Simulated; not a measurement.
# Counting the atoms in a cell of ZnAu

ZnAu in the cubic space group Pm3̄m, a = 3.096 Å. The picture shows the structure after relaxing cell and atoms with LDA.

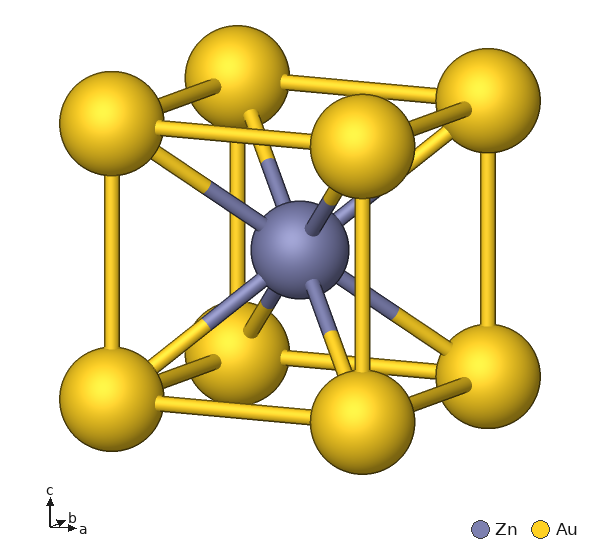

An atom on a face belongs half to this cell, one on an edge a quarter and one at a corner an eighth, since the neighbouring cells share it. That gives:

| element | place | drawn | share of each | atoms |
| --- | --- | --- | --- | --- |
| Zn | inside | 1 | 1 | 1 |
| Au | at a corner | 8 | 1/8 | 1 |

So the cell holds 1 Zn and 1 Au, which is one formula unit of ZnAu.

Its volume is 29.66 Å³ and the atoms in it weigh 262.35 u, so the density is 262.35 × 1.6605 / 29.66 = 14.69 g/cm³.

Cost of the run (cell relaxation, LDA, ZnAu, 2 atoms, k-mesh 24×24×24, cutoff 420 eV): 17 s of wall time on 4 threads of Arm Neoverse V2, shared host.
